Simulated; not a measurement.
# Li_i (6-fold void) (0) in a 64-atom cell of LiLaO2 (P2_1/c)

One charge state (0) of a self-interstitial in LiLaO2 (P2_1/c), run in a cell of 64 host atoms with 1 Li put in.

Main program and level: unnamed code; plane-wave PAW DFT, PBEsol; relaxation and single points of a defect supercell.

**1. The starting structure**

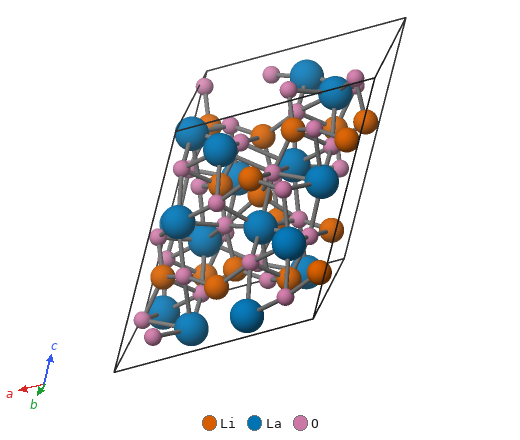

The starting structure, seen from a free direction (lithium orange, lanthanum blue, oxygen pink).

The cell holds 65 atoms: 17 Li, 16 La and 32 O. Its edges and angles: a = 10.981 Å, b = 9.563 Å, c = 10.981 Å, α = 111.2°, β = 111.8°, γ = 111.1°. It derives from LiLaO2 (space group P2_1/c). Nearest the centre at fractional (0.441, 0.634, 0.553): Li65 at 0.00 Å, La17 at 2.03 Å, O61 at 2.05 Å, La30 at 2.05 Å, O52 at 2.07 Å, Li12 at 2.08 Å, O46 at 2.11 Å, Li1 at 2.44 Å.

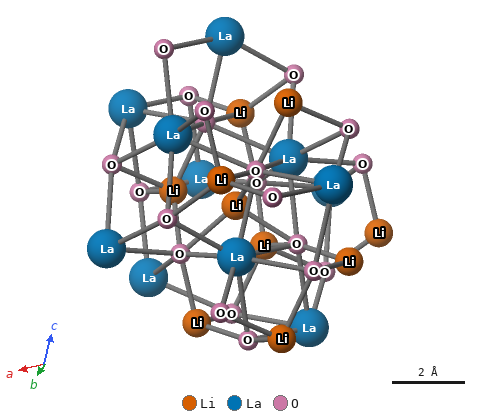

The atoms within 5 Å of the centre.

The host's dielectric constants go in as inputs: (4.50, 4.58, 4.51) for the electrons alone, principal values (19.87, 20.07, 24.42) with the ions, from a response run on this crystal (DFPT, PBEsol) at that run's own cell.

The cell's shortest repeat is 9.6 Å.

Spin is on, and the cell's moment is fixed at 1 μB.

**2. Relaxing the atoms, PBEsol**

Each atom starts 0.05 Å or so off its site in a random direction. Forces are taken at one point at (¼, ¼, ¼). The electron count is odd, so at least one spin is unpaired; this run locks the moment at 1 μB.

q0_M1.relax/input.yaml reads:

```yaml
crystal:
  lattice:
    - [-7.10172383, 6.15869257, 5.67639954]
    - [4.55785073, -6.15869257, 5.72242795]
    - [7.10172383, 6.15869257, -5.67639954]
  atoms:
    - { symbol: Li, position: [0.33570452, 0.3238903, 0.34722589] }
    - { symbol: Li, position: [0.33570452, 0.8238903, 0.84722589] }
    - { symbol: Li, position: [0.83570452, 0.3238903, 0.84722589] }
    - { symbol: Li, position: [0.83570452, 0.8238903, 0.34722589] }
    - { symbol: Li, position: [0.02333559, 0.4261097, 0.26181421] }
    - { symbol: Li, position: [0.02333559, 0.9261097, 0.76181421] }
    - { symbol: Li, position: [0.52333559, 0.4261097, 0.76181421] }
    - { symbol: Li, position: [0.52333559, 0.9261097, 0.26181421] }
    - { symbol: Li, position: [0.16429548, 0.1761097, 0.65277411] }
    - { symbol: Li, position: [0.16429548, 0.6761097, 0.15277411] }
    - { symbol: Li, position: [0.66429548, 0.1761097, 0.15277411] }
    - { symbol: Li, position: [0.66429548, 0.6761097, 0.65277411] }
    - { symbol: Li, position: [0.47666441, 0.0738903, 0.73818579] }
    - { symbol: Li, position: [0.47666441, 0.5738903, 0.23818579] }
    - { symbol: Li, position: [0.97666441, 0.0738903, 0.23818579] }
    - { symbol: Li, position: [0.97666441, 0.5738903, 0.73818579] }
    - { symbol: La, position: [0.31346854, 0.49787746, 0.61403179] }
    - { symbol: La, position: [0.31346854, 0.99787746, 0.11403179] }
    - { symbol: La, position: [0.81346854, 0.49787746, 0.11403179] }
    - { symbol: La, position: [0.81346854, 0.99787746, 0.61403179] }
    - { symbol: La, position: [0.11615433, 0.25212254, 0.06559107] }
    - { symbol: La, position: [0.11615433, 0.75212254, 0.56559107] }
    - { symbol: La, position: [0.61615433, 0.25212254, 0.56559107] }
    - { symbol: La, position: [0.61615433, 0.75212254, 0.06559107] }
    - { symbol: La, position: [0.18653146, 0.00212254, 0.38596821] }
    - { symbol: La, position: [0.18653146, 0.50212254, 0.88596821] }
    - { symbol: La, position: [0.68653146, 0.00212254, 0.88596821] }
    - { symbol: La, position: [0.68653146, 0.50212254, 0.38596821] }
    - { symbol: La, position: [0.38384567, 0.24787746, 0.93440893] }
    - { symbol: La, position: [0.38384567, 0.74787746, 0.43440893] }
    - { symbol: La, position: [0.88384567, 0.24787746, 0.43440893] }
    - { symbol: La, position: [0.88384567, 0.74787746, 0.93440893] }
    - { symbol: O, position: [0.12729314, 0.05250471, 0.16469353] }
    - { symbol: O, position: [0.12729314, 0.55250471, 0.66469353] }
    - { symbol: O, position: [0.62729314, 0.05250471, 0.66469353] }
    - { symbol: O, position: [0.62729314, 0.55250471, 0.16469353] }
    - { symbol: O, position: [0.11218881, 0.19749529, 0.82478842] }
    - { symbol: O, position: [0.11218881, 0.69749529, 0.32478842] }
    - { symbol: O, position: [0.61218881, 0.19749529, 0.32478842] }
    - { symbol: O, position: [0.61218881, 0.69749529, 0.82478842] }
    - { symbol: O, position: [0.37270686, 0.44749529, 0.83530647] }
    - { symbol: O, position: [0.37270686, 0.94749529, 0.33530647] }
    - { symbol: O, position: [0.87270686, 0.44749529, 0.33530647] }
    - { symbol: O, position: [0.87270686, 0.94749529, 0.83530647] }
    - { symbol: O, position: [0.38781119, 0.30250471, 0.17521158] }
    - { symbol: O, position: [0.38781119, 0.80250471, 0.67521158] }
    - { symbol: O, position: [0.88781119, 0.30250471, 0.67521158] }
    - { symbol: O, position: [0.88781119, 0.80250471, 0.17521158] }
    - { symbol: O, position: [0.08328271, 0.18499896, 0.47130777] }
    - { symbol: O, position: [0.08328271, 0.68499896, 0.97130777] }
    - { symbol: O, position: [0.58328271, 0.18499896, 0.97130777] }
    - { symbol: O, position: [0.58328271, 0.68499896, 0.47130777] }
    - { symbol: O, position: [0.28630881, 0.06500104, 0.64828375] }
    - { symbol: O, position: [0.28630881, 0.56500104, 0.14828375] }
    - { symbol: O, position: [0.78630881, 0.06500104, 0.14828375] }
    - { symbol: O, position: [0.78630881, 0.56500104, 0.64828375] }
    - { symbol: O, position: [0.41671729, 0.31500104, 0.52869223] }
    - { symbol: O, position: [0.41671729, 0.81500104, 0.02869223] }
    - { symbol: O, position: [0.91671729, 0.31500104, 0.02869223] }
    - { symbol: O, position: [0.91671729, 0.81500104, 0.52869223] }
    - { symbol: O, position: [0.21369119, 0.43499896, 0.35171625] }
    - { symbol: O, position: [0.21369119, 0.93499896, 0.85171625] }
    - { symbol: O, position: [0.71369119, 0.43499896, 0.85171625] }
    - { symbol: O, position: [0.71369119, 0.93499896, 0.35171625] }
  supercell: [1, 1, 1]
  defects:
    - { interstitial: { symbol: Li, position: [0.441262, 0.633824, 0.55312] } }
basis:
  ecutwfc: 420
  xc_grid: 2
hamiltonian:
  xc: pbesol
kpoints:
  mp_grid: { grid: [1, 1, 1], shift: [0.25, 0.25, 0.25] }
magnetization:
  spin_polarized: true
  initial_magnetization: 1
  spin_locking: { lock_magnetization: hard }
scf:
  occupations: { method: fixed }
  max_iter: 100
output:
  forces: true
  charged_corrections:
    epsilon: [4.5, 4.58, 4.51]
    static_epsilon: [[20.94, 0.0, 1.74], [0.0, 19.87, 0.0], [1.74, 0.0, 23.55]]
relax:
  f_tol: 0.02
  max_steps: 80
  random_displacement: { amplitude: 0.05, seed: 1797 }
checkpoint:
  write: "../q0_M1.relax.run"
  compress: false
  write_wavefunctions: true
  write_every: 100000
```

Started as:

```sh
$ dft run input.yaml --threads 4 --pin off --max-ram 7536MiB --backend cpu --events-out ev --progress --plain --runs-dir out
```

Numbers of over 12 decimals in the logs are rounded to 6 here.

Log:

```text
[... repeated set-up lines and file paths are left out, and long positions are rounded to six places ...]
Engine: dft, aarch64-unknown-linux-gnu
Pseudopotentials: kind: paw
Pseudopotential: Li, paw, valence charge 3, recommended cutoff 420 eV (normal), Li.paw
Pseudopotential: La, paw, valence charge 11, recommended cutoff 420 eV (normal), La.paw
Pseudopotential: O, paw, valence charge 6, recommended cutoff 420 eV (normal), O.paw
Functional definition: PBEsol
  exchange = pbesol_x
  correlation = pbesol_c
Crystal: 65 atoms, lattice volume = 819.245 Å³
Basis set: ecut = 420 eV, 16015 PW (Γ), exchange–correlation on 150×128×150 points (8 copies of the dense FFT grid, shifted against one another)
Bands: 275, of which v1, the nominal top of the filled ones, is band 210 counted from 1 (209 counted from 0)
Symmetry: 1 space group operations
k-points: 1
Non-local potential: Li, projectors of the file, l = 0: 3, l = 1: 2, l = 2: 1
Non-local potential: La, projectors of the file, l = 0: 3, l = 1: 2, l = 2: 2, l = 3: 3
Non-local potential: O, projectors of the file, l = 0: 2, l = 1: 2, l = 2: 1
PAW form: soft (Blöchl's): semilocal exchange-correlation on the pseudo side does not see the compensation charge
PAW frozen core: La, regenerated for the run's functional, and the local potential with it (the file was generated under x = pbe(κ = 0.804, μ = 0.219515), c = pbe(β = 0.066725))
PAW frozen core: O, regenerated for the run's functional, and the local potential with it (the file was generated under x = pbe(κ = 0.804, μ = 0.219515), c = pbe(β = 0.066725))
PAW one-centre angular grid: Li, 110 points (default); XC on 64 Gauss nodes
PAW one-centre angular grid: La, 590 points (default); XC on 64 Gauss nodes
PAW one-centre angular grid: O, 110 points (default); XC on 64 Gauss nodes
Initial density: superposition of atomic densities (chi_scale 0.1, normalization cell, long waves kept (reshape's long-wave potential 0.10 eV rms))
Starting moments: Σ|m| = 1 μB on 65 of 65 sites
Initial wavefunctions: pseudopotential atomic-orbital guess
Functional: x = pbesol(κ = 0.804, μ = 0.123457), c = pbesol(β = 0.046)
SCF iter   1: F=—  HF=-120083.683073 eV  |F-HF|=—  |Δ(HF+E_count)|=         —  Δρ=4.00e-2 (↑4.00e-2 ↓3.55e-2)  dr2=5.74e1  dr2_m=2.93e-1  M=1.000 μB ∫|m|=1.061 μB  β_m=0.30  ethr=3.10e-3  ⟨swp⟩=5.0  Hψ=1648  notcnv=0  defer=121
preconditioner: auto → Resta (q_TF=auto, 2.440 Å⁻¹)  ε∞=6.0  [insulator: Δε(μ)=0.169 eV  Ē_g=10.918 eV  n_scr=202 (ndim 8)  ℏωp=24.4 eV  f_vac=0.000  ε∞_Penn≈6.0]
spin=Collinear: Resta preconditioning applied to the charge; magnetization (m = ρ↑ − ρ↓) channel mixes plain (no charge-response kernel on spin).
SCF iter   2: F=—  HF=-120075.278162 eV  |F-HF|=—  |Δ(HF+E_count)|=    8.40e0  Δρ=1.54e-2 (↑1.54e-2 ↓1.49e-2)  dr2=1.15e1  dr2_m=4.44e-2  M=1.000 μB ∫|m|=1.032 μB  β_m=0.36  ethr=3.10e-3  ⟨swp⟩=5.5  Hψ=988  notcnv=0  defer=126
SCF iter   3: F=—  HF=-120074.188171 eV  |F-HF|=—  |Δ(HF+E_count)|=    1.09e0  Δρ=9.59e-3 (↑9.59e-3 ↓9.54e-3)  dr2=4.81e0  dr2_m=1.44e-2  M=1.000 μB ∫|m|=1.028 μB  β_m=0.61  ethr=2.74e-3  ⟨swp⟩=4.5  Hψ=594  notcnv=0  defer=125
SCF iter   4: F=—  HF=-120073.707672 eV  |F-HF|=—  |Δ(HF+E_count)|=   4.80e-1  Δρ=4.65e-3 (↑4.65e-3 ↓4.01e-3)  dr2=5.97e-1  dr2_m=9.64e-3  M=1.000 μB ∫|m|=1.035 μB  β_m=0.57  ethr=1.15e-3  ⟨swp⟩=7.5  Hψ=1618  notcnv=0  defer=127
SCF iter   5: F=—  HF=-120073.635558 eV  |F-HF|=—  |Δ(HF+E_count)|=   7.21e-2  Δρ=1.61e-3 (↑1.61e-3 ↓1.33e-3)  dr2=1.03e-1  dr2_m=1.81e-3  M=1.000 μB ∫|m|=1.043 μB  β_m=0.74  ethr=1.42e-4  ⟨swp⟩=5.5  Hψ=727  notcnv=0  defer=126
SCF iter   6: F=—  HF=-120073.655707 eV  |F-HF|=—  |Δ(HF+E_count)|=   2.01e-2  Δρ=1.12e-3 (↑1.12e-3 ↓8.01e-4)  dr2=3.06e-2  dr2_m=1.06e-3  M=1.000 μB ∫|m|=1.055 μB  β_m=0.67  ethr=2.46e-5  ⟨swp⟩=10.0  Hψ=923  notcnv=0  defer=127
SCF iter   7: F=—  HF=-120073.652446 eV  |F-HF|=—  |Δ(HF+E_count)|=   3.26e-3  Δρ=3.49e-4 (↑3.49e-4 ↓2.95e-4)  dr2=3.53e-3  dr2_m=8.75e-5  M=1.000 μB ∫|m|=1.056 μB  β_m=0.78  ethr=7.31e-6  ⟨swp⟩=9.0  Hψ=880  notcnv=0  defer=127
SCF iter   8: F=—  HF=-120073.653226 eV  |F-HF|=—  |Δ(HF+E_count)|=   7.80e-4  Δρ=1.13e-4 (↑1.13e-4 ↓8.88e-5)  dr2=3.93e-4  dr2_m=7.57e-6  M=1.000 μB ∫|m|=1.057 μB  β_m=0.84  ethr=8.43e-7  ⟨swp⟩=4.5  Hψ=859  notcnv=0  defer=127
SCF iter   9: F=—  HF=-120073.653329 eV  |F-HF|=—  |Δ(HF+E_count)|=   1.03e-4  Δρ=6.14e-5 (↑6.14e-5 ↓5.83e-5)  dr2=1.11e-4  dr2_m=1.03e-6  M=1.000 μB ∫|m|=1.057 μB  β_m=0.81  ethr=9.38e-8  ⟨swp⟩=4.0  Hψ=839  notcnv=0  defer=127
SCF iter  10: F=—  HF=-120073.653325 eV  |F-HF|=—  |Δ(HF+E_count)|=   4.39e-6  Δρ=3.54e-5 (↑3.54e-5 ↓3.48e-5)  dr2=3.89e-5  dr2_m=8.03e-8  M=1.000 μB ∫|m|=1.057 μB  β_m=0.73  ethr=2.65e-8  ⟨swp⟩=2.5  Hψ=781  notcnv=0  defer=127
SCF iter  11: F=-120073.653320 eV  HF=-120073.653320 eV  |F-HF|=2.16e-7  |Δ(HF+E_count)|=   4.64e-6  Δρ=6.55e-6 (↑6.55e-6 ↓5.59e-6)  dr2=1.63e-6  dr2_m=3.04e-8  M=1.000 μB ∫|m|=1.057 μB  ethr=2.39e-9  ⟨swp⟩=4.0  Hψ=1823  notcnv=0
SCF 1 converged in 11 iterations: F = -120073.653320 eV  dr2 = 1.63e-6
  greatest PAW one-centre occupation: 1.001 electrons in one spin orbital (limit 2), on the Li atom at site 64 (counted from 0), in its partial waves of l = 0
relax step   1: F+E_penalty+E_count = -120073.65332037 eV  Δ(F+E_penalty+E_count) = +0.000e0 eV  max|allowed force component| = 5.815e0 eV/Å  Δτ_max = 0.0000 Å  (11 SCF iters, dr2 threshold 1.00e-5 eV, accepted)
[... the SCF cycles and remarks between the steps are left out from here to the last step ...]
relax step   2: F+E_penalty+E_count = -120075.70629343 eV  Δ(F+E_penalty+E_count) = -2.053e0 eV  max|allowed force component| = 1.892e0 eV/Å  Δτ_max = 0.1942 Å  (8 SCF iters, dr2 threshold 1.00e-4 eV, accepted)
relax step   3: F+E_penalty+E_count = -120076.45935410 eV  Δ(F+E_penalty+E_count) = -7.531e-1 eV  max|allowed force component| = 7.302e-1 eV/Å  Δτ_max = 0.1567 Å  (7 SCF iters, dr2 threshold 1.00e-4 eV, accepted)
relax step   4: F+E_penalty+E_count = -120076.89783256 eV  Δ(F+E_penalty+E_count) = -4.385e-1 eV  max|allowed force component| = 3.992e-1 eV/Å  Δτ_max = 0.2000 Å  (7 SCF iters, dr2 threshold 5.64e-5 eV, accepted)
relax step   5: F+E_penalty+E_count = -120077.08090234 eV  Δ(F+E_penalty+E_count) = -1.831e-1 eV  max|allowed force component| = 3.374e-1 eV/Å  Δτ_max = 0.2000 Å  (7 SCF iters, dr2 threshold 2.37e-5 eV, accepted)
relax step   6: F+E_penalty+E_count = -120077.22735778 eV  Δ(F+E_penalty+E_count) = -1.465e-1 eV  max|allowed force component| = 4.321e-1 eV/Å  Δτ_max = 0.1915 Å  (6 SCF iters, dr2 threshold 3.40e-5 eV, accepted)
[...]
relax step  14: F+E_penalty+E_count = -120078.27900286 eV  Δ(F+E_penalty+E_count) = -1.290e-1 eV  max|allowed force component| = 2.415e-1 eV/Å  Δτ_max = 0.2000 Å  (6 SCF iters, dr2 threshold 6.79e-5 eV, accepted)
relax step  15: F+E_penalty+E_count = -120078.27893581 eV  Δ(F+E_penalty+E_count) = +6.705e-5 eV  max|allowed force component| = 3.932e-1 eV/Å  Δτ_max = 0.1949 Å  (6 SCF iters, dr2 threshold 2.53e-5 eV, rejected (line search))
relax step  16: F+E_penalty+E_count = -120078.27900950 eV  Δ(F+E_penalty+E_count) = -6.645e-6 eV  max|allowed force component| = 2.401e-1 eV/Å  Δτ_max = 0.0000 Å  (9 SCF iters, accepted)
relax step  17: F+E_penalty+E_count = -120078.27892495 eV  Δ(F+E_penalty+E_count) = +8.456e-5 eV  max|allowed force component| = 3.924e-1 eV/Å  Δτ_max = 0.1949 Å  (6 SCF iters, dr2 threshold 2.50e-5 eV, rejected (line search))
relax step  18: F+E_penalty+E_count = -120078.31728534 eV  Δ(F+E_penalty+E_count) = -3.828e-2 eV  max|allowed force component| = 1.239e-1 eV/Å  Δτ_max = 0.0974 Å  (9 SCF iters, accepted)
relax step  19: F+E_penalty+E_count = -120078.32020835 eV  Δ(F+E_penalty+E_count) = -2.923e-3 eV  max|allowed force component| = 1.183e-1 eV/Å  Δτ_max = 0.0521 Å  (6 SCF iters, dr2 threshold 4.08e-6 eV, accepted)
relax step  20: F+E_penalty+E_count = -120078.32947889 eV  Δ(F+E_penalty+E_count) = -9.271e-3 eV  max|allowed force component| = 3.689e-2 eV/Å  Δτ_max = 0.0200 Å  (6 SCF iters, dr2 threshold 3.73e-6 eV, accepted)
relax step  21: F+E_penalty+E_count = -120078.33026254 eV  Δ(F+E_penalty+E_count) = -7.836e-4 eV  max|allowed force component| = 2.629e-2 eV/Å  Δτ_max = 0.0073 Å  (7 SCF iters, accepted)
relax step  22: F+E_penalty+E_count = -120078.32738121 eV  Δ(F+E_penalty+E_count) = +2.881e-3 eV  max|allowed force component| = 5.170e-2 eV/Å  Δτ_max = 0.0670 Å  (8 SCF iters, rejected (line search))
SCF iter   1: F=—  HF=-120078.331760 eV  |F-HF|=—  |Δ(HF+E_count)|=         —  Δρ=4.43e-4 (↑4.24e-4 ↓4.43e-4)  dr2=5.66e-3  dr2_m=2.29e-5  M=1.000 μB ∫|m|=1.067 μB  β_m=0.30  ethr=1.25e-5  ⟨swp⟩=5.0  Hψ=1100  notcnv=0  defer=127
SCF iter   2: F=—  HF=-120078.331328 eV  |F-HF|=—  |Δ(HF+E_count)|=   4.32e-4  Δρ=3.06e-4 (↑2.89e-4 ↓3.06e-4)  dr2=2.71e-3  dr2_m=1.12e-5  M=1.000 μB ∫|m|=1.067 μB  β_m=0.59  ethr=1.35e-6  ⟨swp⟩=1.0  Hψ=566  notcnv=0  defer=127
SCF iter   3: F=—  HF=-120078.331016 eV  |F-HF|=—  |Δ(HF+E_count)|=   3.11e-4  Δρ=1.05e-4 (↑1.02e-4 ↓1.05e-4)  dr2=4.04e-4  dr2_m=5.10e-7  M=1.000 μB ∫|m|=1.067 μB  β_m=0.57  ethr=6.46e-7  ⟨swp⟩=2.0  Hψ=841  notcnv=0  defer=127
SCF iter   4: F=—  HF=-120078.330939 eV  |F-HF|=—  |Δ(HF+E_count)|=   7.73e-5  Δρ=2.74e-5 (↑2.74e-5 ↓2.66e-5)  dr2=2.70e-5  dr2_m=1.12e-7  M=1.000 μB ∫|m|=1.067 μB  β_m=0.75  ethr=9.65e-8  ⟨swp⟩=2.0  Hψ=838  notcnv=0  defer=116
SCF iter   5: F=—  HF=-120078.330992 eV  |F-HF|=—  |Δ(HF+E_count)|=   5.28e-5  Δρ=1.09e-5 (↑1.08e-5 ↓1.09e-5)  dr2=3.47e-6  dr2_m=4.73e-9  M=1.000 μB ∫|m|=1.067 μB  β_m=0.75  ethr=6.44e-9  ⟨swp⟩=2.0  Hψ=841  notcnv=0  defer=116
SCF iter   6: F=—  HF=-120078.330992 eV  |F-HF|=—  |Δ(HF+E_count)|=   4.51e-7  Δρ=6.44e-6 (↑6.37e-6 ↓6.44e-6)  dr2=1.16e-6  dr2_m=9.99e-10  M=1.000 μB ∫|m|=1.067 μB  β_m=0.68  ethr=8.29e-10  ⟨swp⟩=2.0  Hψ=838  notcnv=0  defer=116
SCF iter   7: F=-120078.330992 eV  HF=-120078.330992 eV  |F-HF|=2.28e-8  |Δ(HF+E_count)|=   1.99e-8  Δρ=1.24e-6 (↑1.20e-6 ↓1.24e-6)  dr2=5.10e-8  dr2_m=2.27e-10  M=1.000 μB ∫|m|=1.067 μB  ethr=2.39e-11  ⟨swp⟩=3.0  Hψ=1817  notcnv=0
SCF 23 converged in 7 iterations: F = -120078.330992 eV  dr2 = 5.10e-8
relax step  23: F+E_penalty+E_count = -120078.33099212 eV  Δ(F+E_penalty+E_count) = -7.296e-4 eV  max|allowed force component| = 8.669e-3 eV/Å  Δτ_max = 0.0222 Å  (7 SCF iters, accepted)
NSCF: frozen V_eff on 1 k-points
the band table was solved once a step of the walk had ended and its energy, with any forces and stress, was formed, with the checks that follow a solve (2818 applications of the Hamiltonian). They found nothing against the state; [...]
SCF converged after 7 iterations
Stability checked in part: among states of this total moment the steps that led to this state did not find it unstable. No probe was made; neither looks for a lower state of another moment (fixed_total_moment; see scf.lower_state_search)
Magnetization: 1.0000 μB (210.0000 up, 209.0000 down)
Absolute magnetization: 1.0729 μB (∫|ρ↑−ρ↓|, with the PAW one-centre terms)
Spin contamination: 0.0019 ħ² per cell (⟨S²⟩ above its minimum at these occupations)
Per-site moments (μB) at R_I (Å): [(0.00014293, 0.774546), (0.000117358, 0.817652), (0.00066149, 0.787126), [... 62 left out ...]
Free energy (F): -120078.330992 eV
Harris-Foulkes:  -120078.330992 eV  (|F-HF|=2.28e-8)
Internal energy: -120078.330992 eV  (E = F + TS)
E sigma→0 (E₀):  -120078.330992 eV
Fermi energy:    12.313654 (↑ 12.313654, ↓ 8.609791) eV
--- Per-component energies (eV) ---
  E_band       = -1295.291857
  E_kinetic    = 9105.990258
  E_local      = -16107.786026  (includes V_loc(G=0)·N_el)
  E_nonlocal   = 2554.130785
  E_hartree    = 5595.843043
  E_xc         = -4774.677205
  E_vxc        = -5646.901564  (∫ρ·V_xc dr)
  E_paw        = -90476.955627  (= ΣΔE_a)
  E_vpaw       = -2392.486588  (= ΣTr[D̂ρ^β])
  E_aug_tail   = 0.077635  (compensation charges beyond the density's cutoff)
  E_ewald      = -25978.795218
  E_core_change = 3.841364  (= ΣΔE_core)
  E_smearing   = -0.000000  (= −TS)
  E_closure    = -0.000000  (closes the sum)
  Σ components = -120078.330992   (vs F -120078.330992, Δ=0.00e0)
--- Forces (eV/Å), atoms counted from 1 ---
  atom   1  Li    -0.00185033    -0.00106589    -0.00015018
  atom   2  Li     0.00064122    -0.00025127    -0.00016033
  [... 9 atoms left out ...]
  atom  12  Li     0.00168214    -0.00272668     0.00271810
  [... 4 atoms left out ...]
  atom  17  La     0.00014546     0.00183864     0.00200719
  [... 12 atoms left out ...]
  atom  30  La     0.00664279    -0.00224065     0.00142426
  [... 9 atoms left out ...]
  atom  40  O     -0.00264427     0.00171732     0.00007429
  [... 5 atoms left out ...]
  atom  46  O     -0.00070781    -0.00170598     0.00193178
  [... 5 atoms left out ...]
  atom  52  O     -0.00138033    -0.00000083     0.00191092
  [... 4 atoms left out ...]
  atom  57  O      0.00327004    -0.00299713     0.00000332
  [... 3 atoms left out ...]
  atom  61  O     -0.00087666     0.00125319    -0.00658709
  [... 3 atoms left out ...]
  atom  65  Li     0.00246352     0.00137564     0.00004619
  max |Σ_I F_I| component: 1.43e-4 eV/Å
--- Band table (eV) ---
  k-point 0 ↑: bands = ["-34.1324", "-33.9370", "-33.8784", "-33.8775", [... 267 left out ...] "14.1550", "14.1597", "14.1691", "14.1770"]
  k-point 0 ↓: bands = ["-34.1307", "-33.9354", "-33.8783", "-33.8769", [... 267 left out ...] "14.1630", "14.1689", "14.1797", "14.1872"]
--- Relaxed structure (23 steps of the walk, 20 accepted, 0 SCFs on fresh bases) ---
  F+E_penalty+E_count = -120078.33099212 eV   max|allowed force component| = 8.669e-3 eV/Å
  atoms:
    - { symbol: Li, position: [0.314125, 0.307487, 0.338888] }
    - { symbol: Li, position: [0.379316, 0.891688, 0.872303] }
    [... 9 atoms left out ...]
    - { symbol: Li, position: [0.796788, 0.753833, 0.648923] }
    [... 4 atoms left out ...]
    - { symbol: La, position: [0.301966, 0.501614, 0.615186] }
    [... 12 atoms left out ...]
    - { symbol: La, position: [0.380282, 0.749749, 0.435172] }
    [... 9 atoms left out ...]
    - { symbol: O, position: [0.606086, 0.691847, 0.817990] }
    [... 5 atoms left out ...]
    - { symbol: O, position: [0.380054, 0.802715, 0.674842] }
    [... 5 atoms left out ...]
    - { symbol: O, position: [0.585187, 0.680320, 0.484856] }
    [... 4 atoms left out ...]
    - { symbol: O, position: [0.413314, 0.322432, 0.528322] }
    [... 3 atoms left out ...]
    - { symbol: O, position: [0.208460, 0.434691, 0.350616] }
    [... 3 atoms left out ...]
    - { symbol: Li, position: [0.579521, 0.564987, 0.611310] }
```

Run time: 6.9 min. Hardware: 4 threads of Arm Neoverse V2, shared host; peak memory 2.6 GiB.

(Continued in part 2 of 2.)

[Logs are printed without paths, hosts, clocks, repeated set-up lines and the standing remarks that a program may print on its own settings, such as how far it seeks lower states.]

[Hosts, paths, dates, database ids (printed as entryN), source tags and the programs' standing remarks are cut or masked in the printed files.]

[A defect's name tells the site on which it was built; relaxed atoms can leave that site.]

[For some hosts the program warned that the k-mesh of the response run may be too coarse for force constants and the static dielectric constant; such warnings are not shown here.]
